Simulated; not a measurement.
**BeBr2: how the settings move a single-point run**

Aim: see which settings change the result for BeBr2, by how much, and at what cost. The cell is built on a prototype (fluorite) and needn't be the phase found in nature.

Program: an electronic-structure code. Level of theory: reference: DFT, PBEsol, plane waves, PAW. These are calculated values, not measurements.

2 further runs of the same task are left out: 1 for a known fault of the program, 1 that didn't finish.

## Step 1: The system as given

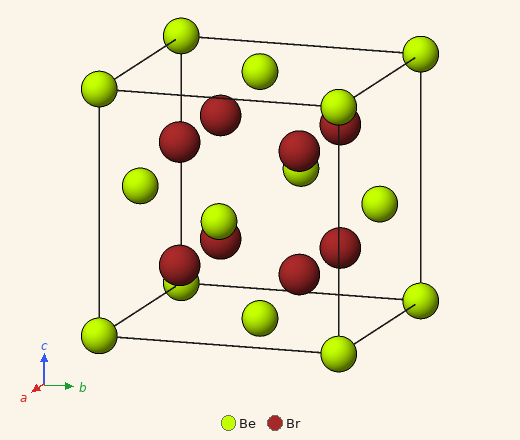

Start, viewed slightly off an axis; beryllium green, bromine red. Atoms on the faces are drawn again on the opposite ones. The cell drawn here is the conventional one.

Structure file:

```
Be Br
1.0
     0.00000    3.23828    3.23828
     3.23828    0.00000    3.23828
     3.23828    3.23828    0.00000
Be Br
1 2
Direct
  0.00000 0.00000 0.00000
  0.25000 0.25000 0.25000
  0.75000 0.75000 0.75000
```

## Step 2: The reference run

Contents of input.yaml:

```yaml
crystal:
  lattice:
    - [0.0, 3.2382838736, 3.2382838736]
    - [3.2382838736, 0.0, 3.2382838736]
    - [3.2382838736, 3.2382838736, 0.0]
  atoms:
    - { symbol: Be, position: [0.0, 0.0, 0.0] }
    - { symbol: Br, position: [0.25, 0.25, 0.25] }
    - { symbol: Br, position: [0.75, 0.75, 0.75] }
kpoints:
  mp_grid: { grid: [6, 6, 6] }
hamiltonian:
  xc: pbesol
scf:
  occupations: { method: fixed }
  n_extra_bands: 4
output:
  forces: true
  stress: true
  eigenvalues: true
```

Launch:

```bash
> dft run input.yaml --threads 4 --pin off --max-ram 3686MiB --backend cpu --events-out ev --progress --plain --runs-dir out
```

What it wrote, shortened:

```text
Warning: RAYON_NUM_THREADS=4 ignored (pool sized by the plan → 4); use --threads N
scf.n_extra_bands = 4 over 8 filled bands (N_el = 16.0): the run solves 12 bands
[...]
Pseudopotentials: kind: paw
Pseudopotential: Be, paw, valence charge 2, recommended cutoff 420 eV (normal), Be.paw
Pseudopotential: Br, paw, valence charge 7, recommended cutoff 420 eV (normal), Br.paw
Functional definition: PBEsol
[...]
Crystal: 3 atoms, lattice volume = 67.916 Å³
Basis set: ecut = 420 eV, 1363 PW (Γ), exchange–correlation on 64×64×64 points (8 copies of the dense FFT grid, shifted against one another)
Bands: 12, of which v1, the nominal top of the filled ones, is band 8 counted from 1 (7 counted from 0)
Symmetry: 48 space group operations
Space group: Fm-3m (ITA 225), of the structure as read, at distance tolerance 4.1e-5 Å
k-points: 16 of 216
[...]
SCF iter   1: F=—  HF=-5563.240403 eV  |F-HF|=—  |Δ(HF+E_count)|=         —  Δρ=2.34e-3  dr2=5.13e-3  ethr=1.77e-3  ⟨swp⟩=5.6  Hψ=1187  notcnv=0  defer=25
[...]
SCF iter   6: F=-5563.239236 eV  HF=-5563.239236 eV  |F-HF|=2.20e-10  |Δ(HF+E_count)|=   2.68e-8  Δρ=3.29e-7  dr2=6.45e-11  ethr=7.38e-11  ⟨swp⟩=5.9  Hψ=1089  notcnv=0
[...]
SCF converged after 6 iterations
Free energy (F): -5563.239236 eV
[...]
E sigma→0 (E₀):  -5563.239236 eV
Fermi energy:    4.667788 eV
[...]
--- Forces (eV/Å), atoms counted from 1 ---
  atom   1  Be    -0.00000000     0.00000000    -0.00000000
  atom   2  Br     0.00000000    -0.00000000    -0.00000000
  atom   3  Br    -0.00000000    -0.00000000     0.00000000
[...]
--- Stress (GPa, compression-positive) ---
       -1.927653      -0.000000       0.000000
        0.000000      -1.927653      -0.000000
        0.000000       0.000000      -1.927653
  P = ⅓ Tr σ = -1.9277 GPa (-19.277 kbar)
--- Band table (eV; the first three rows and the last of 16) ---
  k-point 0: bands = ["-11.1647", "-8.9742", "1.0508", "1.0508", "1.0508", "3.1203", "3.1203", "3.1203", "4.8875", "7.3230", "7.3230", "7.3230"]
[...]
```

Run time: 2.7 s. Hardware: 4 threads of an x86-64 CPU, shared host; peak memory 0.33 GiB.

## Step 3: A run with other settings

Changes to input.yaml since step 2:

```diff
@@ -13,2 +13,3 @@
   xc: pbesol
+  dispersion: rvv10
 scf:
```

Launch:

```bash
> dft run input.yaml --threads 4 --pin off --max-ram 3686MiB --backend cpu --events-out ev --progress --plain --runs-dir out
```

What it wrote:

```text
Error: inconsistent input (hamiltonian.dispersion, hamiltonian.xc): `dispersion: rvv10` has no transferable b for PBE exchange — Sabatini et al. (2013) fitted b=6.3 to rPW86, and the PBE refits of Peng & Perdew (2017) are task-dependent (b=6.6 S22 / b=10.0 layered). Use `xc: {exchange: rpw86, correlation: pbe}` for the original rVV10 or `xc: r2scan` for the r²SCAN+rVV10 pairing
```

Run time: 0.05 s. Hardware: 4 threads, shared host; peak memory 0.05 GiB.

## Step 4: Why it ended so

The program refused the input before any cycle. It says: «inconsistent input (hamiltonian.dispersion, hamiltonian.xc): `dispersion: rvv10` has no transferable b for PBE exchange — Sabatini et al. (2013) fitted b=6.3 to rPW86 ...»

The suspect setting: hamiltonian.dispersion is rvv10. The correction's damping is fitted functional by functional, and this pair has no entry.

Fix: delete hamiltonian.dispersion.

## Step 5: Variant: ecutwfc 250

Changes to input.yaml since step 2:

```diff
@@ -20 +20,3 @@
   eigenvalues: true
+basis:
+  ecutwfc: 250
```

Launch:

```bash
> dft run input.yaml --threads 4 --pin off --max-ram 3686MiB --backend cpu --events-out ev --progress --plain --runs-dir out
```

What it wrote, shortened:

```text
Warning: basis.ecutwfc = 250 eV is below the records' recommended 420 eV, and the density's cutoff is lower with it unless basis.ecutrho_ratio is high enough to keep the records' density cutoff: compare with a run at a higher cutoff
Warning: RAYON_NUM_THREADS=4 ignored (pool sized by the plan → 4); use --threads N
scf.n_extra_bands = 4 over 8 filled bands (N_el = 16.0): the run solves 12 bands
[...]
Pseudopotentials: kind: paw
Pseudopotential: Be, paw, valence charge 2, recommended cutoff 420 eV (normal), Be.paw
Pseudopotential: Br, paw, valence charge 7, recommended cutoff 420 eV (normal), Br.paw
Functional definition: PBEsol
[...]
Crystal: 3 atoms, lattice volume = 67.916 Å³
Basis set: ecut = 250 eV, 609 PW (Γ), exchange–correlation on 48×48×48 points (8 copies of the dense FFT grid, shifted against one another)
Bands: 12, of which v1, the nominal top of the filled ones, is band 8 counted from 1 (7 counted from 0)
Symmetry: 48 space group operations
Space group: Fm-3m (ITA 225), of the structure as read, at distance tolerance 4.1e-5 Å
k-points: 16 of 216
[...]
SCF iter   1: F=—  HF=-5562.847398 eV  |F-HF|=—  |Δ(HF+E_count)|=         —  Δρ=3.14e-3  dr2=4.74e-3  ethr=1.77e-3  ⟨swp⟩=5.2  Hψ=1153  notcnv=0  defer=23
[...]
SCF iter   6: F=-5562.848416 eV  HF=-5562.848416 eV  |F-HF|=3.27e-10  |Δ(HF+E_count)|=   1.83e-8  Δρ=4.10e-7  dr2=9.40e-11  ethr=3.35e-11  ⟨swp⟩=5.5  Hψ=1001  notcnv=0
[...]
SCF converged after 6 iterations
Free energy (F): -5562.848416 eV
[...]
E sigma→0 (E₀):  -5562.848416 eV
Fermi energy:    4.660163 eV
[...]
--- Forces (eV/Å), atoms counted from 1 ---
  atom   1  Be    -0.00000000     0.00000000     0.00000000
  atom   2  Br     0.00000000    -0.00000000     0.00000000
  atom   3  Br     0.00000000     0.00000000     0.00000000
[...]
--- Stress (GPa, compression-positive) ---
       -1.954424      -0.000000      -0.000000
        0.000000      -1.954424       0.000000
       -0.000000      -0.000000      -1.954424
  P = ⅓ Tr σ = -1.9544 GPa (-19.544 kbar)
--- Band table (eV; the first three rows and the last of 16) ---
  k-point 0: bands = ["-11.0994", "-8.9081", "1.0459", "1.0459", "1.0459", "3.1143", "3.1143", "3.1143", "4.9145", "7.3286", "7.3286", "7.3286"]
[...]
```

Wall time 2.1 s (4 threads of an x86-64 CPU, shared host); peak memory 0.29 GiB.

Changing the cutoff moves the energy by +130.3 meV/atom, and the gap on the mesh goes from 0.22 to 0.25 eV. The lower cutoff gives the higher energy: the smaller basis describes the state less well. The log warns that the cutoff is under what these potentials recommend, so the shift is basis error.

## Step 6: Changing settings: mixing.beta 0.05

Changes to input.yaml since step 2:

```diff
@@ -16,2 +16,4 @@
   n_extra_bands: 4
+  mixing: { beta: 0.05 }
+  max_iter: 76
 output:
```

Launch:

```bash
> dft run input.yaml --threads 4 --pin off --max-ram 3686MiB --backend cpu --events-out ev --progress --plain --runs-dir out
```

What it wrote, shortened:

```text
Warning: RAYON_NUM_THREADS=4 ignored (pool sized by the plan → 4); use --threads N
scf.n_extra_bands = 4 over 8 filled bands (N_el = 16.0): the run solves 12 bands
[...]
Pseudopotentials: kind: paw
Pseudopotential: Be, paw, valence charge 2, recommended cutoff 420 eV (normal), Be.paw
Pseudopotential: Br, paw, valence charge 7, recommended cutoff 420 eV (normal), Br.paw
Functional definition: PBEsol
[...]
Crystal: 3 atoms, lattice volume = 67.916 Å³
Basis set: ecut = 420 eV, 1363 PW (Γ), exchange–correlation on 64×64×64 points (8 copies of the dense FFT grid, shifted against one another)
Bands: 12, of which v1, the nominal top of the filled ones, is band 8 counted from 1 (7 counted from 0)
Symmetry: 48 space group operations
Space group: Fm-3m (ITA 225), of the structure as read, at distance tolerance 4.1e-5 Å
k-points: 16 of 216
[...]
SCF iter   1: F=—  HF=-5563.240403 eV  |F-HF|=—  |Δ(HF+E_count)|=         —  Δρ=2.34e-3  dr2=5.13e-3  ethr=1.77e-3  ⟨swp⟩=5.6  Hψ=1187  notcnv=0  defer=25
[...]
SCF iter   7: F=-5563.239236 eV  HF=-5563.239236 eV  |F-HF|=1.61e-9  |Δ(HF+E_count)|=   7.30e-8  Δρ=1.74e-6  dr2=2.69e-9  ethr=6.25e-10  ⟨swp⟩=7.6  Hψ=1132  notcnv=0
[...]
SCF converged after 7 iterations
Free energy (F): -5563.239236 eV
[...]
E sigma→0 (E₀):  -5563.239236 eV
Fermi energy:    4.667752 eV
[...]
--- Forces (eV/Å), atoms counted from 1 ---
  atom   1  Be    -0.00000000    -0.00000000     0.00000000
  atom   2  Br     0.00000000    -0.00000000     0.00000000
  atom   3  Br     0.00000000     0.00000000     0.00000000
[...]
--- Stress (GPa, compression-positive) ---
       -1.927656       0.000000       0.000000
       -0.000000      -1.927656       0.000000
        0.000000      -0.000000      -1.927656
  P = ⅓ Tr σ = -1.9277 GPa (-19.277 kbar)
--- Band table (eV; the first three rows and the last of 16) ---
  k-point 0: bands = ["-11.1647", "-8.9742", "1.0507", "1.0507", "1.0507", "3.1203", "3.1203", "3.1203", "4.8875", "7.3229", "7.3229", "7.3229"]
[...]
```

Run time: 2.9 s. Hardware: 4 threads of an x86-64 CPU, shared host; peak memory 0.32 GiB.

Same state: the changed mixing leaves the energy within 0.5 meV/atom. Cost: 7 SCF cycles against 6.

## Step 7: Variant: dr2_threshold 1.0e-12

Changes to input.yaml since step 2:

```diff
@@ -16,2 +16,4 @@
   n_extra_bands: 4
+  convergence: { dr2_threshold: 1.0e-12 }
+  max_iter: 100
 output:
```

Launch:

```bash
> dft run input.yaml --threads 4 --pin off --max-ram 3686MiB --backend cpu --events-out ev --progress --plain --runs-dir out
```

What it wrote, shortened:

```text
Warning: RAYON_NUM_THREADS=4 ignored (pool sized by the plan → 4); use --threads N
scf.n_extra_bands = 4 over 8 filled bands (N_el = 16.0): the run solves 12 bands
[...]
Pseudopotentials: kind: paw
Pseudopotential: Be, paw, valence charge 2, recommended cutoff 420 eV (normal), Be.paw
Pseudopotential: Br, paw, valence charge 7, recommended cutoff 420 eV (normal), Br.paw
Functional definition: PBEsol
[...]
Crystal: 3 atoms, lattice volume = 67.916 Å³
Basis set: ecut = 420 eV, 1363 PW (Γ), exchange–correlation on 64×64×64 points (8 copies of the dense FFT grid, shifted against one another)
Bands: 12, of which v1, the nominal top of the filled ones, is band 8 counted from 1 (7 counted from 0)
Symmetry: 48 space group operations
Space group: Fm-3m (ITA 225), of the structure as read, at distance tolerance 4.1e-5 Å
k-points: 16 of 216
[...]
SCF iter   1: F=—  HF=-5563.240403 eV  |F-HF|=—  |Δ(HF+E_count)|=         —  Δρ=2.34e-3  dr2=5.13e-3  ethr=1.77e-3  ⟨swp⟩=5.6  Hψ=1187  notcnv=0  defer=25
[...]
SCF iter   8: F=-5563.239236 eV  HF=-5563.239236 eV  |F-HF|=2.73e-12  |Δ(HF+E_count)|=  2.73e-12  Δρ=2.95e-9  dr2=2.17e-15  ethr=1.00e-12  ⟨swp⟩=8.4  Hψ=1143  notcnv=0
[...]
SCF converged after 8 iterations
Free energy (F): -5563.239236 eV
[...]
E sigma→0 (E₀):  -5563.239236 eV
Fermi energy:    4.667790 eV
[...]
--- Forces (eV/Å), atoms counted from 1 ---
  atom   1  Be    -0.00000000     0.00000000     0.00000000
  atom   2  Br    -0.00000000     0.00000000     0.00000000
  atom   3  Br    -0.00000000     0.00000000    -0.00000000
[...]
--- Stress (GPa, compression-positive) ---
       -1.927670       0.000000       0.000000
        0.000000      -1.927670      -0.000000
       -0.000000       0.000000      -1.927670
  P = ⅓ Tr σ = -1.9277 GPa (-19.277 kbar)
--- Band table (eV; the first three rows and the last of 16) ---
  k-point 0: bands = ["-11.1647", "-8.9742", "1.0508", "1.0508", "1.0508", "3.1203", "3.1203", "3.1203", "4.8875", "7.3230", "7.3230", "7.3230"]
[...]
```

Run time: 2.5 s. Hardware: 4 threads of an x86-64 CPU, shared host; peak memory 0.32 GiB.

Same state: the changed convergence setting leaves the energy within 0.5 meV/atom. Cost: 8 SCF cycles against 6.

## Step 8: Changed: symmetry.detect false

Changes to input.yaml since step 2:

```diff
@@ -9,2 +9,3 @@
     - { symbol: Br, position: [0.75, 0.75, 0.75] }
+  symmetry: { detect: false }
 kpoints:
```

Launch:

```bash
> dft run input.yaml --threads 4 --pin off --max-ram 3686MiB --backend cpu --events-out ev --progress --plain --runs-dir out
```

What it wrote, shortened:

```text
Warning: RAYON_NUM_THREADS=4 ignored (pool sized by the plan → 4); use --threads N
scf.n_extra_bands = 4 over 8 filled bands (N_el = 16.0): the run solves 12 bands
[...]
Pseudopotentials: kind: paw
Pseudopotential: Be, paw, valence charge 2, recommended cutoff 420 eV (normal), Be.paw
Pseudopotential: Br, paw, valence charge 7, recommended cutoff 420 eV (normal), Br.paw
Functional definition: PBEsol
[...]
Crystal: 3 atoms, lattice volume = 67.916 Å³
Basis set: ecut = 420 eV, 1363 PW (Γ), exchange–correlation on 64×64×64 points (8 copies of the dense FFT grid, shifted against one another)
Bands: 12, of which v1, the nominal top of the filled ones, is band 8 counted from 1 (7 counted from 0)
Symmetry: 1 space group operations
k-points: 112 of 216 (time reversal used)
[...]
SCF iter   1: F=—  HF=-5563.240351 eV  |F-HF|=—  |Δ(HF+E_count)|=         —  Δρ=2.32e-3  dr2=4.99e-3  ethr=1.77e-3  ⟨swp⟩=5.8  Hψ=8430  notcnv=0  defer=200
[...]
SCF iter   6: F=-5563.239236 eV  HF=-5563.239236 eV  |F-HF|=4.65e-9  |Δ(HF+E_count)|=   3.06e-8  Δρ=1.94e-6  dr2=5.58e-9  ethr=6.70e-11  ⟨swp⟩=6.1  Hψ=7899  notcnv=0
[...]
SCF converged after 6 iterations
Free energy (F): -5563.239236 eV
[...]
E sigma→0 (E₀):  -5563.239236 eV
Fermi energy:    4.667787 eV
[...]
--- Forces (eV/Å), atoms counted from 1 ---
  atom   1  Be     0.00000006     0.00000012     0.00000007
  atom   2  Br     0.00000001    -0.00000017    -0.00000011
  atom   3  Br    -0.00000011    -0.00000002     0.00000001
[...]
--- Stress (GPa, compression-positive) ---
       -1.927657       0.000003      -0.000001
        0.000003      -1.927657       0.000000
       -0.000001       0.000000      -1.927657
  P = ⅓ Tr σ = -1.9277 GPa (-19.277 kbar)
--- Band table (eV; the first three rows and the last of 112) ---
  k-point 0: bands = ["-11.1647", "-8.9742", "1.0508", "1.0508", "1.0508", "3.1203", "3.1203", "3.1203", "4.8875", "7.3230", "7.3230", "7.3230"]
[...]
```

Wall time 8.6 s (4 threads of an x86-64 CPU, shared host); peak memory 0.45 GiB.

Energy and cycle count are those of the reference, so the change (use of symmetry) left the result and the number of cycles as they were. Cost: 8.6 s against 2.7 s.

## Step 9: Changed: xc_grid 3

Changes to input.yaml since step 2:

```diff
@@ -20 +20,3 @@
   eigenvalues: true
+basis:
+  xc_grid: 3
```

Launch:

```bash
> dft run input.yaml --threads 4 --pin off --max-ram 3686MiB --backend cpu --events-out ev --progress --plain --runs-dir out
```

What it wrote, shortened:

```text
Warning: RAYON_NUM_THREADS=4 ignored (pool sized by the plan → 4); use --threads N
scf.n_extra_bands = 4 over 8 filled bands (N_el = 16.0): the run solves 12 bands
[...]
Pseudopotentials: kind: paw
Pseudopotential: Be, paw, valence charge 2, recommended cutoff 420 eV (normal), Be.paw
Pseudopotential: Br, paw, valence charge 7, recommended cutoff 420 eV (normal), Br.paw
Functional definition: PBEsol
[...]
Crystal: 3 atoms, lattice volume = 67.916 Å³
Basis set: ecut = 420 eV, 1363 PW (Γ), exchange–correlation on 96×96×96 points (27 copies of the dense FFT grid, shifted against one another)
Bands: 12, of which v1, the nominal top of the filled ones, is band 8 counted from 1 (7 counted from 0)
Symmetry: 48 space group operations
Space group: Fm-3m (ITA 225), of the structure as read, at distance tolerance 4.1e-5 Å
k-points: 16 of 216
[...]
SCF iter   1: F=—  HF=-5563.240413 eV  |F-HF|=—  |Δ(HF+E_count)|=         —  Δρ=2.34e-3  dr2=5.13e-3  ethr=1.77e-3  ⟨swp⟩=5.6  Hψ=1187  notcnv=0  defer=25
[...]
SCF iter   6: F=-5563.239248 eV  HF=-5563.239248 eV  |F-HF|=2.01e-10  |Δ(HF+E_count)|=   2.68e-8  Δρ=3.39e-7  dr2=6.69e-11  ethr=7.76e-11  ⟨swp⟩=5.9  Hψ=1089  notcnv=0
[...]
SCF converged after 6 iterations
Free energy (F): -5563.239248 eV
[...]
E sigma→0 (E₀):  -5563.239248 eV
Fermi energy:    4.667794 eV
[...]
--- Forces (eV/Å), atoms counted from 1 ---
  atom   1  Be    -0.00000000     0.00000000    -0.00000000
  atom   2  Br     0.00000000    -0.00000000     0.00000000
  atom   3  Br    -0.00000000     0.00000000    -0.00000000
[...]
--- Stress (GPa, compression-positive) ---
       -1.927610       0.000000      -0.000000
        0.000000      -1.927610      -0.000000
        0.000000       0.000000      -1.927610
  P = ⅓ Tr σ = -1.9276 GPa (-19.276 kbar)
--- Band table (eV; the first three rows and the last of 16) ---
  k-point 0: bands = ["-11.1647", "-8.9742", "1.0508", "1.0508", "1.0508", "3.1203", "3.1203", "3.1203", "4.8875", "7.3230", "7.3230", "7.3230"]
[...]
```

It took 2.9 s on 4 threads of an x86-64 CPU, shared host; peak memory 0.35 GiB.

Changing the numerical grids leaves the energy as it was (0.0 meV/atom).

## Step 10: All runs together

| run | ending | energy change | pressure (GPa) | gap (eV) | force (eV/Å) | cycles | time |
| --- | --- | --- | --- | --- | --- | --- | --- |
| reference | converged | 0 | -1.9 | 0.22 | 0.00 | 6 | 2.7 s |
| 1: dispersion rvv10 | refused | - | - | - | - | - | 0.05 s |
| 2: ecutwfc 250 | converged | +130.3 meV/atom | -2.0 | 0.25 | 0.00 | 6 | 2.1 s |
| 3: mixing.beta 0.05 | converged | 0.0 meV/atom | -1.9 | 0.22 | 0.00 | 7 | 2.9 s |
| 4: dr2_threshold 1.0e-12 | converged | 0.0 meV/atom | -1.9 | 0.22 | 0.00 | 8 | 2.5 s |
| 5: symmetry.detect false | converged | 0.0 meV/atom | -1.9 | 0.22 | 0.00 | 6 | 8.6 s |
| 6: xc_grid 3 | converged | 0.0 meV/atom | -1.9 | 0.22 | 0.00 | 6 | 2.9 s |

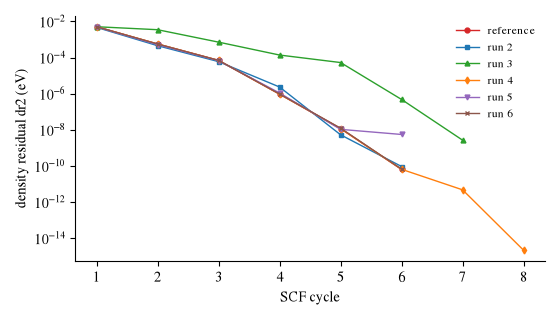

Residual by cycle in the longest SCF loop of each run; runs are numbered as in the table.

What this shows: Of the converged runs whose energies compare with the reference's, «ecutwfc 250» moves the energy most (+130.3 meV/atom). Run 2 ran under the cutoff that the potentials recommend, as the log warns, so basis error is mixed into its values, and swamps them where the cutoff is far short. Of the variants the dearest is «symmetry.detect false» (8.6 s), the cheapest «ecutwfc 250» (2.1 s), on a shared host. 1 of the 6 altered inputs did not end normally.
